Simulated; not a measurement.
# Single-point calculation, with input and output: SnAu

System: SnAu (P6₃/mmc, 4 atoms in the cell).
Method: DFT PBE, scalar-relativistic, plane waves, PAW, no spin polarisation.

The structure derives from an entry of the Crystallography Open Database. Figures and captions count atoms from 1; the log counts them from 0 in places.

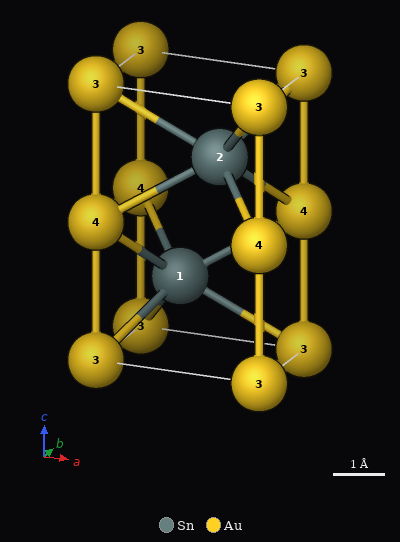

Fig. 1: The structure as given in the input (ball-and-stick view of the cell of the calculation, seen slightly off an axis; atoms are numbered from 1 in the order of the input). An atom can appear more than once, as a periodic image. Near neighbours in the periodic cell (some may lie outside the picture): Sn has 6 Au at 2.85 Å; Au has 2 Au at 2.76 Å and 6 Sn at 2.85 Å.

Input file
```yaml
crystal:
  lattice:
    - [4.313998251, 0.0, 0.0]
    - [-2.1569991254, 3.7360320772, 0.0]
    - [0.0, 0.0, 5.5119997526]
  atoms:
    - { symbol: Sn, position: [0.3333333333, 0.6666666667, 0.25] }
    - { symbol: Sn, position: [0.6666666667, 0.3333333333, 0.75] }
    - { symbol: Au, position: [0.0, 0.0, 0.0] }
    - { symbol: Au, position: [0.0, 0.0, 0.5] }
basis:
  ecutwfc: 420
kpoints:
  mp_grid: { grid: [6, 6, 4] }
hamiltonian:
  xc: pbe
scf:
  occupations: { method: gaussian, width: 0.1 }
output:
  forces: true
  stress: true
  eigenvalues: true
```

Machine: 4 threads of Arm Neoverse V2, 24 GiB of memory available, shared host.

Command:
```bash
dft run input.yaml --threads 4 --pin off --max-ram 9216MiB --backend cpu --events-out ev --progress --plain --runs-dir out
```

What the program printed
```
Engine: dft, aarch64-unknown-linux-gnu
Pseudopotentials: kind: paw
Pseudopotential: Sn, paw, valence charge 14, recommended cutoff 420 eV (normal), Sn.paw
Pseudopotential: Au, paw, valence charge 19, recommended cutoff 420 eV (normal), Au.paw
Functional definition: PBE
  parameter kappa = 0.804
  parameter beta = 0.06672455060314922
  exchange = pbe_x(kappa = kappa, mu = beta*pi^2/3)
  correlation = pbe_c(beta = beta)
Crystal: 4 atoms, lattice volume = 88.838 Å³
Basis set: ecut = 420 eV, 1753 PW (Γ), exchange–correlation on 60×60×80 points (8 copies of the dense FFT grid, shifted against one another)
Bands: 40, of which v1, the nominal top of the filled ones, is band 33 counted from 1 (32 counted from 0)
Symmetry: 24 space group operations
Space group: P63/mmc (ITA 194), of the structure as read, at distance tolerance 4.5e-5 Å
k-points: 21 of 144
Non-local potential: Sn, projectors of the file, l = 0: 2, l = 1: 2, l = 2: 2, l = 3: 2
Non-local potential: Au, projectors of the file, l = 0: 3, l = 1: 2, l = 2: 2, l = 3: 1
PAW form: soft (Blöchl's): semilocal exchange-correlation on the pseudo side does not see the compensation charge
PAW one-centre angular grid: Sn, 590 points (default); XC on 64 Gauss nodes
PAW one-centre angular grid: Au, 590 points (default); XC on 64 Gauss nodes
Initial density: superposition of atomic densities (neutral atoms: chi_scale 0, normalization atom), corrected by the library's trained network
Initial wavefunctions: pseudopotential atomic-orbital guess
Functional: x = pbe(κ = 0.804, μ = 0.2195149727645171), c = pbe(β = 0.06672455060314922)
SCF iter   1: F=—  HF=-38347.681959 eV  |F-HF|=—  |Δ(HF+E_count)|=         —  Δρ=1.52e-3  dr2=1.02e-3  ethr=1.77e-3  ⟨swp⟩=6.6  Hψ=3386  notcnv=0  defer=3
preconditioner: auto → LDOS  [insulator: Δε(μ)=0.145 eV  Ē_g=15.808 eV  σ=0.100 eV  W_gap=0.62  n_scr=22 (ndim 8)  ℏωp=27.9 eV  f_vac=0.022  D(μ)=1.43/eV (n_scr^D=8)  ε∞_Penn≈4.1  β→1.0]
SCF iter   2: F=—  HF=-38347.683175 eV  |F-HF|=—  |Δ(HF+E_count)|=   1.22e-3  Δρ=6.64e-4  dr2=3.59e-4  ethr=1.54e-6  ⟨swp⟩=2.9  Hψ=1752  notcnv=0  defer=6
SCF iter   3: F=—  HF=-38347.683105 eV  |F-HF|=—  |Δ(HF+E_count)|=   6.96e-5  Δρ=2.87e-4  dr2=7.94e-5  ethr=5.45e-7  ⟨swp⟩=2.0  Hψ=1484  notcnv=0  defer=2
automatic band count: iteration 3 solves 39 bands in place of 40: the levels show a gap, and the empty bands left out lie too high to hold charge; the band table lists the bands solved (type scf.n_extra_bands for more)
SCF iter   4: F=—  HF=-38347.683085 eV  |F-HF|=—  |Δ(HF+E_count)|=   1.98e-5  Δρ=6.67e-5  dr2=4.01e-6  ethr=1.20e-7  ⟨swp⟩=2.0  Hψ=1041  notcnv=0  defer=2
iter 5 did not close the SCF: its close was put off for the readings that it lacked (scf_convergence_deferred on its scf_iter line)
SCF iter   5: F=-38347.683085 eV  HF=-38347.683085 eV  |F-HF|=4.06e-8  |Δ(HF+E_count)|=   3.50e-7  Δρ=1.07e-5  dr2=8.62e-8  ethr=6.07e-9  ⟨swp⟩=2.0  Hψ=1162  notcnv=0  defer=2
SCF iter   6: F=-38347.683085 eV  HF=-38347.683085 eV  |F-HF|=4.07e-10  |Δ(HF+E_count)|=   1.24e-8  Δρ=1.89e-6  dr2=2.07e-9  ethr=1.31e-10  ⟨swp⟩=6.3  Hψ=3498  notcnv=0
SCF 1 converged in 6 iterations: F = -38347.683085 eV  dr2 = 2.07e-9
  greatest PAW one-centre occupation: 1.000 electrons in one spin orbital (limit 2), on the Au atom at site 3 (counted from 0), in its partial waves of l = 0
```

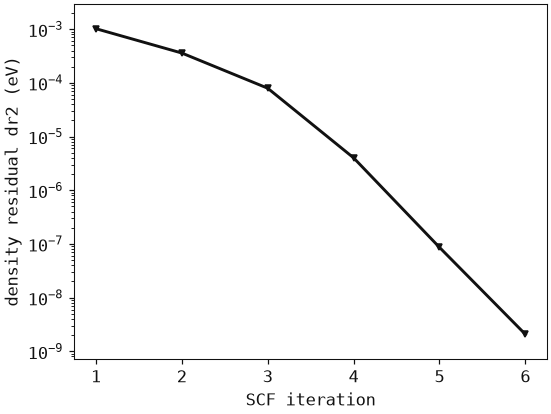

Fig. 2: Convergence of the self-consistent field: density residual dr2 against the SCF iteration. The residual falls at every step.

```
SCF converged after 6 iterations
Free energy (F): -38347.683085 eV
Harris-Foulkes:  -38347.683085 eV  (|F-HF|=4.07e-10)
Internal energy: -38347.675922 eV  (E = F + TS)
E sigma→0 (E₀):  -38347.679503 eV
Entropy (-TS):   -0.007163 eV (-1.791 meV/atom)
Fermi energy:    14.764340 eV
--- Per-component energies (eV) ---
  E_band       = -730.355756
  E_kinetic    = 1585.625023
  E_local      = -6244.004536  (includes V_loc(G=0)·N_el)
  E_nonlocal   = 80.182566
  E_hartree    = 3014.048328
  E_xc         = -1223.285648
  E_vxc        = -745.669379  (∫ρ·V_xc dr)
  E_paw        = -27686.326595  (= ΣΔE_a)
  E_vpaw       = -1434.590331  (= ΣTr[D̂ρ^β])
  E_aug_tail   = 0.002736  (compensation charges beyond the density's cutoff)
  E_ewald      = -7873.917795
  E_smearing   = -0.007163  (= −TS)
  E_closure    = -0.000000  (closes the sum)
  Σ components = -38347.683085   (vs F -38347.683085, Δ=0.00e0)
--- Forces (eV/Å), atoms counted from 1 ---
  atom   1  Sn    -0.00000000     0.00000000     0.00000000
  atom   2  Sn     0.00000000    -0.00000000     0.00000000
  atom   3  Au    -0.00000000    -0.00000000     0.00000000
  atom   4  Au    -0.00000000     0.00000000     0.00000000
  max |Σ_I F_I| component: 9.25e-18 eV/Å
--- Stress (GPa, compression-positive) ---
        5.904647      -0.000000       0.000000
        0.000000       5.904647       0.000000
        0.000000       0.000000       7.781685
  P = ⅓ Tr σ = 6.5303 GPa (65.303 kbar)
--- Band table (eV; the first three rows and the last of 21) ---
  k-point 0: bands = ["-91.6406", "-91.6324", "-43.1907", "-43.0707", "-43.0707", "-43.0528", "-43.0528", "-42.9942", "-6.9262", "-6.9262", "-6.9121", "-6.9121", "-6.9045", "-6.9045", "-6.8848", "-6.8671", "-6.8594", "-6.8594", "3.6641", "7.9033", "8.2643", "8.3957", "8.3957", "8.4444", "9.2288", "9.2288", "9.9234", "9.9234", "10.8999", "10.8999", "13.8611", "15.6120", "15.6120", "17.6405", "17.8378", "18.0980", "18.0980", "18.9275", "20.6546"]
  k-point 1: bands = ["-91.6394", "-91.6336", "-43.1622", "-43.0680", "-43.0680", "-43.0555", "-43.0555", "-43.0233", "-6.9247", "-6.9247", "-6.9144", "-6.9144", "-6.8974", "-6.8974", "-6.8819", "-6.8693", "-6.8659", "-6.8659", "4.0118", "6.5232", "8.3025", "8.6172", "8.6172", "9.3790", "9.3790", "9.7230", "9.7230", "9.7516", "10.4780", "10.4780", "13.6843", "16.2187", "16.2187", "16.7917", "17.9718", "17.9718", "18.4082", "19.1041", "20.5058"]
  k-point 2: bands = ["-91.6365", "-91.6365", "-43.0930", "-43.0930", "-43.0618", "-43.0618", "-43.0618", "-43.0618", "-6.9199", "-6.9199", "-6.9199", "-6.9199", "-6.8814", "-6.8814", "-6.8814", "-6.8814", "-6.8752", "-6.8752", "5.0054", "5.0054", "9.1806", "9.1806", "9.1806", "9.1806", "9.2995", "9.2995", "9.8092", "9.8092", "9.8092", "9.8092", "14.8769", "14.8769", "17.3328", "17.3328", "17.3328", "17.3328", "19.4851", "19.4851", "20.5379"]
  k-point 20: bands = ["-91.6365", "-91.6365", "-43.0929", "-43.0929", "-43.0622", "-43.0622", "-43.0621", "-43.0621", "-6.9050", "-6.9050", "-6.9006", "-6.9006", "-6.9004", "-6.9004", "-6.8967", "-6.8967", "-6.8556", "-6.8556", "6.5321", "6.5321", "8.8915", "8.8915", "9.0960", "9.0960", "9.4675", "9.4675", "9.8992", "9.8992", "9.9587", "9.9587", "11.4382", "11.4382", "12.4308", "12.4308", "19.8306", "19.8306", "20.7248", "20.7248", "21.6758"]
```

Summary

| quantity | value |
| --- | --- |
| outcome | converged |
| space group (tolerance 0.01 Å) | P6₃/mmc (194) |
| electrons treated | 66 |
| free energy | −38347.6831 eV |
| Fermi energy | 14.764 eV |
| gap on the k-point mesh | none (metallic) |
| pressure | 6.53 GPa |
| largest force (length of the vector) | under 0.001 eV/Å |
| wall time | 1.1 s (CPU time 3.8 s) |
| peak memory | 0.42 GiB |

Spin–orbit coupling is left out, which matters for Au. The cell is under a pressure of 6.5 GPa at this level, so it is not at its equilibrium volume.
